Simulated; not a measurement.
**CHBSi (triplet): PBE, BLYP, r2SCAN, B97M-V, PBE0, B3LYP over vertical spin and charge gaps, def2-QZVPP**

Aim: run CHBSi (triplet) with these functionals over vertical spin and charge gaps, and hold them against the top wave-function level at the same points.

Computed with an electronic-structure code, Gaussian basis. Level: def2-QZVPP, all electrons in the functionals.

The runs, in order: PBE, BLYP, r2SCAN, B97M-V, PBE0, B3LYP, at charge 0, triplet; charge 0, singlet; charge 0, quintet; charge 1, doublet; charge 1, quartet.

2 further runs of the same task are left out: 2 set aside as unsound or not needed.

## (1) The geometry

The geometry is a PBE0/def2-TZVP stationary point (not a proven minimum).

4 atoms, charge 0, spin multiplicity 3.

Atoms are counted from 1 here; the program's logs count them from 0.

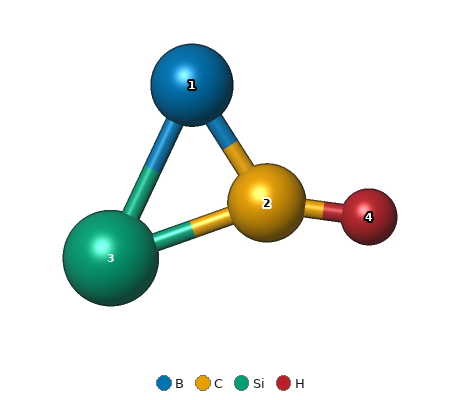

The structure; boron blue, carbon amber, silicon teal, hydrogen red; atoms are numbered from 1 in the order of the file.

Coordinates:

```xyz
4

B     0.0000   -0.9058    0.9676
C     0.0000    0.5612    0.8684
Si    0.0000    0.0615   -0.8030
H     0.0000    1.3150    1.6480
```

No dispersion term is added; B97M-V holds VV10 nonlocal correlation. B3LYP takes the VWN-RPA correlation.

The geometry shown and the zero of energy belong to the point charge 0, triplet. The yardstick, UCCSD(T), and other wave-function levels (R restricted, U unrestricted, valence and pair active spaces) come from earlier runs.

## (2) PBE, charge 0, triplet

in.yaml

```yaml
crystal:
  periodic: [false, false, false]
  atoms:
    - {symbol: B, position_ang: [0.000000, -0.905839, 0.967609]}
    - {symbol: C, position_ang: [0.000000, 0.561227, 0.868427]}
    - {symbol: Si, position_ang: [0.000000, 0.061485, -0.802988]}
    - {symbol: H, position_ang: [0.000000, 1.315005, 1.647998]}
basis:
  gaussian: {orbitals: "def2-QZVPP.json"}
magnetization: {spin_polarized: true, initial_magnetization: 2}
hamiltonian: {xc: {name: PBE}}
output: {orbitals: {seedname: orbitals}}
```

The run is started by

```sh
$ dft run in.yaml --threads 1 --pin off --events-out ev --progress --plain --max-ram 2393MiB
```

Standard output, shortened:

```text
Functional definition: PBE
  name "PBE"
  cite "Perdew, Burke & Ernzerhof, Phys. Rev. Lett. 77, 3865 (1996) doi:10.1103/PhysRevLett.77.3865"
  parent pbe
[...]
779 factors; their error is unknown
[...]
mean field -9597.00205644 eV, -352.6833204927 hartree, gradient 2.9e-5 eV, S^2 2.010457; 0 other end points of the search recorded, 0 dependent functions left out
reference -9597.00209643 eV, -352.6833219621 hartree; 14, 12 occupied and 200, 202 virtual orbitals, 779 factors
Total energy: -9597.00209643 eV, -352.6833219621 hartree
```

Run time: 11 s. Hardware: 1 thread of Arm Neoverse N1, shared host; peak memory 0.25 GiB.

From the report: ⟨S²⟩ of the determinant 2.010 (pure triplet: 2.00).

## (3) PBE, charge 0, singlet

in.yaml, as its differences from that of step 2:

```diff
@@ -9,3 +9,3 @@
   gaussian: {orbitals: "def2-QZVPP.json"}
-magnetization: {spin_polarized: true, initial_magnetization: 2}
+magnetization: {spin_polarized: true, initial_magnetization: 0}
 hamiltonian: {xc: {name: PBE}}
```

The command is unchanged.

Standard output, shortened:

```text
Functional definition: PBE
  name "PBE"
  cite "Perdew, Burke & Ernzerhof, Phys. Rev. Lett. 77, 3865 (1996) doi:10.1103/PhysRevLett.77.3865"
  parent pbe
[...]
779 factors; their error is unknown
[...]
mean field -9597.12250535 eV, -352.6877469082 hartree, gradient 2.4e-5 eV, S^2 0.625374; 7 other end points of the search recorded, 0 dependent functions left out
reference -9597.12254375 eV, -352.6877483194 hartree; 13, 13 occupied and 201, 201 virtual orbitals, 779 factors
Total energy: -9597.12254375 eV, -352.6877483194 hartree
```

Run time: 47 s. Hardware: 1 thread of Arm Neoverse N1, shared host; peak memory 0.49 GiB.

From the report: ⟨S²⟩ of the determinant 0.625 (pure singlet: 0.00). The determinant is far from a pure spin state, so its energy mixes those of several spin states (harmless only where they are near-degenerate, as at dissociation).

From charge 0, triplet: -2.8 kcal/mol.

## (4) PBE, charge 0, quintet

in.yaml, as its differences from that of step 3:

```diff
@@ -9,3 +9,3 @@
   gaussian: {orbitals: "def2-QZVPP.json"}
-magnetization: {spin_polarized: true, initial_magnetization: 0}
+magnetization: {spin_polarized: true, initial_magnetization: 4}
 hamiltonian: {xc: {name: PBE}}
```

The command is unchanged.

Standard output, shortened:

```text
Functional definition: PBE
  name "PBE"
  cite "Perdew, Burke & Ernzerhof, Phys. Rev. Lett. 77, 3865 (1996) doi:10.1103/PhysRevLett.77.3865"
  parent pbe
[...]
779 factors; their error is unknown
[...]
mean field -9593.23717289 eV, -352.5449635739 hartree, gradient 2.8e-6 eV, S^2 6.008116; 9 other end points of the search recorded, 0 dependent functions left out
reference -9593.23721537 eV, -352.5449651350 hartree; 15, 11 occupied and 199, 203 virtual orbitals, 779 factors
Total energy: -9593.23721537 eV, -352.5449651350 hartree
```

It took 52 s on 1 thread of Arm Neoverse N1, shared host; peak memory 0.49 GiB.

From the report: ⟨S²⟩ of the determinant 6.008 (pure quintet: 6.00).

From charge 0, triplet: +86.8 kcal/mol.

## (5) PBE, charge 1, doublet

in.yaml, as its differences from that of step 4:

```diff
@@ -9,3 +9,4 @@
   gaussian: {orbitals: "def2-QZVPP.json"}
-magnetization: {spin_polarized: true, initial_magnetization: 4}
+total_charge: 1
+magnetization: {spin_polarized: true, initial_magnetization: 1}
 hamiltonian: {xc: {name: PBE}}
```

The command is unchanged.

Standard output, shortened:

```text
Functional definition: PBE
  name "PBE"
  cite "Perdew, Burke & Ernzerhof, Phys. Rev. Lett. 77, 3865 (1996) doi:10.1103/PhysRevLett.77.3865"
  parent pbe
[...]
779 factors; their error is unknown
[...]
mean field -9588.65595266 eV, -352.3766068359 hartree, gradient 5.7e-5 eV, S^2 0.785429; 3 other end points of the search recorded, 0 dependent functions left out
reference -9588.65599170 eV, -352.3766082705 hartree; 13, 12 occupied and 201, 202 virtual orbitals, 779 factors
Total energy: -9588.65599170 eV, -352.3766082705 hartree
```

Run time: 19 s. Hardware: 1 thread of Arm Neoverse N1, shared host; peak memory 0.25 GiB.

From the report: ⟨S²⟩ of the determinant 0.785 (pure doublet: 0.75).

From charge 0, triplet: +192.5 kcal/mol.

## (6) PBE, charge 1, quartet

in.yaml, as its differences from that of step 5:

```diff
@@ -10,3 +10,3 @@
 total_charge: 1
-magnetization: {spin_polarized: true, initial_magnetization: 1}
+magnetization: {spin_polarized: true, initial_magnetization: 3}
 hamiltonian: {xc: {name: PBE}}
```

Launched as before.

Standard output, shortened:

```text
Functional definition: PBE
  name "PBE"
  cite "Perdew, Burke & Ernzerhof, Phys. Rev. Lett. 77, 3865 (1996) doi:10.1103/PhysRevLett.77.3865"
  parent pbe
[...]
779 factors; their error is unknown
[...]
mean field -9586.82943608 eV, -352.3094835897 hartree, gradient 6.8e-6 eV, S^2 3.760453; 7 other end points of the search recorded, 0 dependent functions left out
reference -9586.82947926 eV, -352.3094851762 hartree; 14, 11 occupied and 200, 203 virtual orbitals, 779 factors
Total energy: -9586.82947926 eV, -352.3094851762 hartree
```

Run time: 46 s. Hardware: 1 thread of Arm Neoverse N1, shared host; peak memory 0.48 GiB.

From the report: ⟨S²⟩ of the determinant 3.760 (pure quartet: 3.75).

From charge 0, triplet: +234.6 kcal/mol.

## (7) BLYP, charge 0, triplet

in.yaml, as its differences from that of step 6:

```diff
@@ -9,5 +9,3 @@
   gaussian: {orbitals: "def2-QZVPP.json"}
-total_charge: 1
-magnetization: {spin_polarized: true, initial_magnetization: 3}
-hamiltonian: {xc: {name: PBE}}
-output: {orbitals: {seedname: orbitals}}
+magnetization: {spin_polarized: true, initial_magnetization: 2}
+hamiltonian: {xc: {name: BLYP}}
```

The command is unchanged.

Standard output, shortened:

```text
Functional definition: BLYP
  name "BLYP"
  cite "Becke, Phys. Rev. A 38, 3098 (1988) doi:10.1103/PhysRevA.38.3098"
  cite "Lee, Yang & Parr, Phys. Rev. B 37, 785 (1988) doi:10.1103/PhysRevB.37.785"
[...]
779 factors; their error is unknown
[...]
mean field -9602.86500852 eV, -352.8987800074 hartree, gradient 4.4e-5 eV, S^2 2.007305; 0 other end points of the search recorded, 0 dependent functions left out
reference -9602.86528839 eV, -352.8987902923 hartree; 14, 12 occupied and 200, 202 virtual orbitals, 779 factors
Total energy: -9602.86528839 eV, -352.8987902923 hartree
```

Wall time 11 s (1 thread of Arm Neoverse N1, shared host); peak memory 0.25 GiB.

From the report: ⟨S²⟩ of the determinant 2.007 (pure triplet: 2.00).

## (8) BLYP, charge 0, singlet

in.yaml, as its differences from that of step 7:

```diff
@@ -9,3 +9,3 @@
   gaussian: {orbitals: "def2-QZVPP.json"}
-magnetization: {spin_polarized: true, initial_magnetization: 2}
+magnetization: {spin_polarized: true, initial_magnetization: 0}
 hamiltonian: {xc: {name: BLYP}}
```

Launched as before.

Standard output, shortened:

```text
Functional definition: BLYP
  name "BLYP"
  cite "Becke, Phys. Rev. A 38, 3098 (1988) doi:10.1103/PhysRevA.38.3098"
  cite "Lee, Yang & Parr, Phys. Rev. B 37, 785 (1988) doi:10.1103/PhysRevB.37.785"
[...]
779 factors; their error is unknown
[...]
mean field -9603.07361732 eV, -352.9064462393 hartree, gradient 1.8e-5 eV, S^2 0.532166; 5 other end points of the search recorded, 0 dependent functions left out
reference -9603.07389438 eV, -352.9064564211 hartree; 13, 13 occupied and 201, 201 virtual orbitals, 779 factors
Total energy: -9603.07389438 eV, -352.9064564211 hartree
```

Wall time 43 s (1 thread of Arm Neoverse N1, shared host); peak memory 0.49 GiB.

From the report: ⟨S²⟩ of the determinant 0.532 (pure singlet: 0.00). The determinant is far from a pure spin state, so its energy mixes those of several spin states (harmless only where they are near-degenerate, as at dissociation).

From charge 0, triplet: -4.8 kcal/mol.

## (9) BLYP, charge 0, quintet

in.yaml, as its differences from that of step 8:

```diff
@@ -9,3 +9,3 @@
   gaussian: {orbitals: "def2-QZVPP.json"}
-magnetization: {spin_polarized: true, initial_magnetization: 0}
+magnetization: {spin_polarized: true, initial_magnetization: 4}
 hamiltonian: {xc: {name: BLYP}}
```

Launched as before.

Standard output, shortened:

```text
Functional definition: BLYP
  name "BLYP"
  cite "Becke, Phys. Rev. A 38, 3098 (1988) doi:10.1103/PhysRevA.38.3098"
  cite "Lee, Yang & Parr, Phys. Rev. B 37, 785 (1988) doi:10.1103/PhysRevB.37.785"
[...]
779 factors; their error is unknown
[...]
mean field -9598.86356915 eV, -352.7517298229 hartree, gradient 8.4e-6 eV, S^2 6.004530; 11 other end points of the search recorded, 0 dependent functions left out
reference -9598.86385123 eV, -352.7517401892 hartree; 15, 11 occupied and 199, 203 virtual orbitals, 779 factors
Total energy: -9598.86385123 eV, -352.7517401892 hartree
```

It took 79 s on 1 thread of Arm Neoverse N1, shared host; peak memory 0.55 GiB.

From the report: ⟨S²⟩ of the determinant 6.005 (pure quintet: 6.00).

From charge 0, triplet: +92.3 kcal/mol.

## (10) BLYP, charge 1, doublet

in.yaml, as its differences from that of step 9:

```diff
@@ -9,3 +9,4 @@
   gaussian: {orbitals: "def2-QZVPP.json"}
-magnetization: {spin_polarized: true, initial_magnetization: 4}
+total_charge: 1
+magnetization: {spin_polarized: true, initial_magnetization: 1}
 hamiltonian: {xc: {name: BLYP}}
```

Same command.

Standard output, shortened:

```text
Functional definition: BLYP
  name "BLYP"
  cite "Becke, Phys. Rev. A 38, 3098 (1988) doi:10.1103/PhysRevA.38.3098"
  cite "Lee, Yang & Parr, Phys. Rev. B 37, 785 (1988) doi:10.1103/PhysRevB.37.785"
[...]
779 factors; their error is unknown
[...]
mean field -9594.77278064 eV, -352.6013961180 hartree, gradient 6.3e-5 eV, S^2 0.771511; 3 other end points of the search recorded, 0 dependent functions left out
reference -9594.77306390 eV, -352.6014065276 hartree; 13, 12 occupied and 201, 202 virtual orbitals, 779 factors
Total energy: -9594.77306390 eV, -352.6014065276 hartree
```

Wall time 20 s (1 thread of Arm Neoverse N1, shared host); peak memory 0.25 GiB.

From the report: ⟨S²⟩ of the determinant 0.772 (pure doublet: 0.75).

From charge 0, triplet: +186.6 kcal/mol.

## (11) BLYP, charge 1, quartet

in.yaml, as its differences from that of step 10:

```diff
@@ -10,3 +10,3 @@
 total_charge: 1
-magnetization: {spin_polarized: true, initial_magnetization: 1}
+magnetization: {spin_polarized: true, initial_magnetization: 3}
 hamiltonian: {xc: {name: BLYP}}
```

Same command.

Standard output, shortened:

```text
Functional definition: BLYP
  name "BLYP"
  cite "Becke, Phys. Rev. A 38, 3098 (1988) doi:10.1103/PhysRevA.38.3098"
  cite "Lee, Yang & Parr, Phys. Rev. B 37, 785 (1988) doi:10.1103/PhysRevB.37.785"
[...]
779 factors; their error is unknown
[...]
mean field -9592.74865323 eV, -352.5270108076 hartree, gradient 8.4e-6 eV, S^2 3.756813; 11 other end points of the search recorded, 0 dependent functions left out
reference -9592.74893793 eV, -352.5270212701 hartree; 14, 11 occupied and 200, 203 virtual orbitals, 779 factors
Total energy: -9592.74893793 eV, -352.5270212701 hartree
```

Run time: 83 s. Hardware: 1 thread of Arm Neoverse N1, shared host; peak memory 0.49 GiB.

From the report: ⟨S²⟩ of the determinant 3.757 (pure quartet: 3.75).

From charge 0, triplet: +233.3 kcal/mol.

## (12) r2SCAN, charge 0, triplet

in.yaml, as its differences from that of step 11:

```diff
@@ -9,4 +9,3 @@
   gaussian: {orbitals: "def2-QZVPP.json"}
-total_charge: 1
-magnetization: {spin_polarized: true, initial_magnetization: 3}
-hamiltonian: {xc: {name: BLYP}}
+magnetization: {spin_polarized: true, initial_magnetization: 2}
+hamiltonian: {xc: {name: r2SCAN}}
```

The command is unchanged.

Standard output, shortened:

```text
Functional definition: r2SCAN
  name "r2SCAN"
  cite "Furness, Kaplan, Ning, Perdew & Sun, J. Phys. Chem. Lett. 11, 8208 (2020) doi:10.1021/acs.jpclett.0c02405"
  cite "Furness, Kaplan, Ning, Perdew & Sun, J. Phys. Chem. Lett. 11, 9248 (2020) doi:10.1021/acs.jpclett.0c03077"
  parent r2scan
[...]
779 factors; their error is unknown
[...]
mean field -9601.68504643 eV, -352.8554172006 hartree, gradient 1.9e-5 eV, S^2 2.019760; 0 other end points of the search recorded, 0 dependent functions left out
reference -9601.68506357 eV, -352.8554178301 hartree; 14, 12 occupied and 200, 202 virtual orbitals, 779 factors
Total energy: -9601.68506357 eV, -352.8554178301 hartree
```

Run time: 25 s. Hardware: 1 thread of Arm Neoverse N1, shared host; peak memory 0.43 GiB.

From the report: ⟨S²⟩ of the determinant 2.020 (pure triplet: 2.00).

## (13) r2SCAN, charge 0, singlet

in.yaml, as its differences from that of step 12:

```diff
@@ -9,3 +9,3 @@
   gaussian: {orbitals: "def2-QZVPP.json"}
-magnetization: {spin_polarized: true, initial_magnetization: 2}
+magnetization: {spin_polarized: true, initial_magnetization: 0}
 hamiltonian: {xc: {name: r2SCAN}}
```

The command is unchanged.

Standard output, shortened:

```text
Functional definition: r2SCAN
  name "r2SCAN"
  cite "Furness, Kaplan, Ning, Perdew & Sun, J. Phys. Chem. Lett. 11, 8208 (2020) doi:10.1021/acs.jpclett.0c02405"
  cite "Furness, Kaplan, Ning, Perdew & Sun, J. Phys. Chem. Lett. 11, 9248 (2020) doi:10.1021/acs.jpclett.0c03077"
  parent r2scan
[...]
779 factors; their error is unknown
[...]
mean field -9601.73592884 eV, -352.8572870946 hartree, gradient 2.5e-5 eV, S^2 0.778944; 6 other end points of the search recorded, 0 dependent functions left out
reference -9601.73594556 eV, -352.8572877089 hartree; 13, 13 occupied and 201, 201 virtual orbitals, 779 factors
Total energy: -9601.73594556 eV, -352.8572877089 hartree
```

It took 85 s on 1 thread of Arm Neoverse N1, shared host; peak memory 0.48 GiB.

From the report: ⟨S²⟩ of the determinant 0.779 (pure singlet: 0.00). The determinant is far from a pure spin state, so its energy mixes those of several spin states (harmless only where they are near-degenerate, as at dissociation).

From charge 0, triplet: -1.2 kcal/mol.

## (14) r2SCAN, charge 0, quintet

in.yaml, as its differences from that of step 13:

```diff
@@ -9,3 +9,3 @@
   gaussian: {orbitals: "def2-QZVPP.json"}
-magnetization: {spin_polarized: true, initial_magnetization: 0}
+magnetization: {spin_polarized: true, initial_magnetization: 4}
 hamiltonian: {xc: {name: r2SCAN}}
```

Same command.

Standard output, shortened:

```text
Functional definition: r2SCAN
  name "r2SCAN"
  cite "Furness, Kaplan, Ning, Perdew & Sun, J. Phys. Chem. Lett. 11, 8208 (2020) doi:10.1021/acs.jpclett.0c02405"
  cite "Furness, Kaplan, Ning, Perdew & Sun, J. Phys. Chem. Lett. 11, 9248 (2020) doi:10.1021/acs.jpclett.0c03077"
  parent r2scan
[...]
779 factors; their error is unknown
[...]
mean field -9598.10135523 eV, -352.7237189780 hartree, gradient 1.1e-5 eV, S^2 6.012634; 7 other end points of the search recorded, 0 dependent functions left out
reference -9598.10137311 eV, -352.7237196351 hartree; 15, 11 occupied and 199, 203 virtual orbitals, 779 factors
Total energy: -9598.10137311 eV, -352.7237196351 hartree
```

Run time: 69 s. Hardware: 1 thread of Arm Neoverse N1, shared host; peak memory 0.46 GiB.

From the report: ⟨S²⟩ of the determinant 6.013 (pure quintet: 6.00).

From charge 0, triplet: +82.6 kcal/mol.

## (15) r2SCAN, charge 1, doublet

in.yaml, as its differences from that of step 14:

```diff
@@ -9,3 +9,4 @@
   gaussian: {orbitals: "def2-QZVPP.json"}
-magnetization: {spin_polarized: true, initial_magnetization: 4}
+total_charge: 1
+magnetization: {spin_polarized: true, initial_magnetization: 1}
 hamiltonian: {xc: {name: r2SCAN}}
```

Same command.

Standard output, shortened:

```text
Functional definition: r2SCAN
  name "r2SCAN"
  cite "Furness, Kaplan, Ning, Perdew & Sun, J. Phys. Chem. Lett. 11, 8208 (2020) doi:10.1021/acs.jpclett.0c02405"
  cite "Furness, Kaplan, Ning, Perdew & Sun, J. Phys. Chem. Lett. 11, 9248 (2020) doi:10.1021/acs.jpclett.0c03077"
  parent r2scan
[...]
779 factors; their error is unknown
[...]
mean field -9593.16766045 eV, -352.5424090389 hartree, gradient 6.3e-5 eV, S^2 0.872820; 3 other end points of the search recorded, 0 dependent functions left out
reference -9593.16767547 eV, -352.5424095908 hartree; 13, 12 occupied and 201, 202 virtual orbitals, 779 factors
Total energy: -9593.16767547 eV, -352.5424095908 hartree
```

Wall time 41 s (1 thread of Arm Neoverse N1, shared host); peak memory 0.43 GiB.

From the report: ⟨S²⟩ of the determinant 0.873 (pure doublet: 0.75).

From charge 0, triplet: +196.4 kcal/mol.

## (16) r2SCAN, charge 1, quartet

in.yaml, as its differences from that of step 15:

```diff
@@ -10,3 +10,3 @@
 total_charge: 1
-magnetization: {spin_polarized: true, initial_magnetization: 1}
+magnetization: {spin_polarized: true, initial_magnetization: 3}
 hamiltonian: {xc: {name: r2SCAN}}
```

Launched as before.

Standard output, shortened:

```text
Functional definition: r2SCAN
  name "r2SCAN"
  cite "Furness, Kaplan, Ning, Perdew & Sun, J. Phys. Chem. Lett. 11, 8208 (2020) doi:10.1021/acs.jpclett.0c02405"
  cite "Furness, Kaplan, Ning, Perdew & Sun, J. Phys. Chem. Lett. 11, 9248 (2020) doi:10.1021/acs.jpclett.0c03077"
  parent r2scan
[...]
779 factors; their error is unknown
[...]
mean field -9591.59976329 eV, -352.4847898809 hartree, gradient 9.5e-6 eV, S^2 3.767789; 4 other end points of the search recorded, 0 dependent functions left out
reference -9591.59977947 eV, -352.4847904757 hartree; 14, 11 occupied and 200, 203 virtual orbitals, 779 factors
Total energy: -9591.59977947 eV, -352.4847904757 hartree
```

Run time: 66 s. Hardware: 1 thread of Arm Neoverse N1, shared host; peak memory 0.53 GiB.

From the report: ⟨S²⟩ of the determinant 3.768 (pure quartet: 3.75).

From charge 0, triplet: +232.6 kcal/mol.

## (17) B97M-V, charge 0, triplet

in.yaml, as its differences from that of step 16:

```diff
@@ -9,4 +9,3 @@
   gaussian: {orbitals: "def2-QZVPP.json"}
-total_charge: 1
-magnetization: {spin_polarized: true, initial_magnetization: 3}
-hamiltonian: {xc: {name: r2SCAN}}
+magnetization: {spin_polarized: true, initial_magnetization: 2}
+hamiltonian: {xc: {name: B97M-V}}
```

The command is unchanged.

Standard output, shortened:

```text
Functional definition: B97M-V
  name "B97M-V"
  cite "Mardirossian & Head-Gordon, J. Chem. Phys. 142, 074111 (2015) doi:10.1063/1.4907719"
  cite "Becke, J. Chem. Phys. 107, 8554 (1997) doi:10.1063/1.475007"
  cite "Vydrov & Van Voorhis, J. Chem. Phys. 133, 244103 (2010) doi:10.1063/1.3521275"
  # Of w^i u^j: cxij and so on, Table III.
[...]
  gx(w, u) = cx00 + cx01*u + cx02*u^2 + (cx10 + cx11*u)*w
[...]
  gos(w, u) = cos00 + cos01*u + cos03*u^3 + cos10*w + cos32*w^3*u^2
[...]
      + integral(e_c_pw_mod_opposite_spin*gos(b97_w_opposite, b97_u_opposite)) + vv10(b, c)
779 factors; their error is unknown
[...]
mean field -9601.72901226 eV, -352.8570329148 hartree, gradient 2.8e-5 eV, S^2 2.014514; 0 other end points of the search recorded, 0 dependent functions left out
reference -9601.72906930 eV, -352.8570350111 hartree; 14, 12 occupied and 200, 202 virtual orbitals, 779 factors
Total energy: -9601.72906930 eV, -352.8570350111 hartree
```

Wall time 38 s (1 thread of Arm Neoverse N1, shared host); peak memory 0.35 GiB.

From the report: ⟨S²⟩ of the determinant 2.015 (pure triplet: 2.00).

## (18) B97M-V, charge 0, singlet

in.yaml, as its differences from that of step 17:

```diff
@@ -9,3 +9,3 @@
   gaussian: {orbitals: "def2-QZVPP.json"}
-magnetization: {spin_polarized: true, initial_magnetization: 2}
+magnetization: {spin_polarized: true, initial_magnetization: 0}
 hamiltonian: {xc: {name: B97M-V}}
```

Same command.

Standard output, shortened:

```text
Functional definition: B97M-V
  name "B97M-V"
  cite "Mardirossian & Head-Gordon, J. Chem. Phys. 142, 074111 (2015) doi:10.1063/1.4907719"
  cite "Becke, J. Chem. Phys. 107, 8554 (1997) doi:10.1063/1.475007"
  cite "Vydrov & Van Voorhis, J. Chem. Phys. 133, 244103 (2010) doi:10.1063/1.3521275"
  # Of w^i u^j: cxij and so on, Table III.
[...]
  gx(w, u) = cx00 + cx01*u + cx02*u^2 + (cx10 + cx11*u)*w
[...]
  gos(w, u) = cos00 + cos01*u + cos03*u^3 + cos10*w + cos32*w^3*u^2
[...]
      + integral(e_c_pw_mod_opposite_spin*gos(b97_w_opposite, b97_u_opposite)) + vv10(b, c)
779 factors; their error is unknown
[...]
mean field -9601.88599837 eV, -352.8628020482 hartree, gradient 1.9e-5 eV, S^2 0.430523; 6 other end points of the search recorded, 0 dependent functions left out
reference -9601.88605324 eV, -352.8628040646 hartree; 13, 13 occupied and 201, 201 virtual orbitals, 779 factors
Total energy: -9601.88605324 eV, -352.8628040646 hartree
```

It took 2.2 min on 1 thread of Arm Neoverse N1, shared host; peak memory 0.64 GiB.

From the report: ⟨S²⟩ of the determinant 0.431 (pure singlet: 0.00).

From charge 0, triplet: -3.6 kcal/mol.

(Part 1 of 2 ends here.)
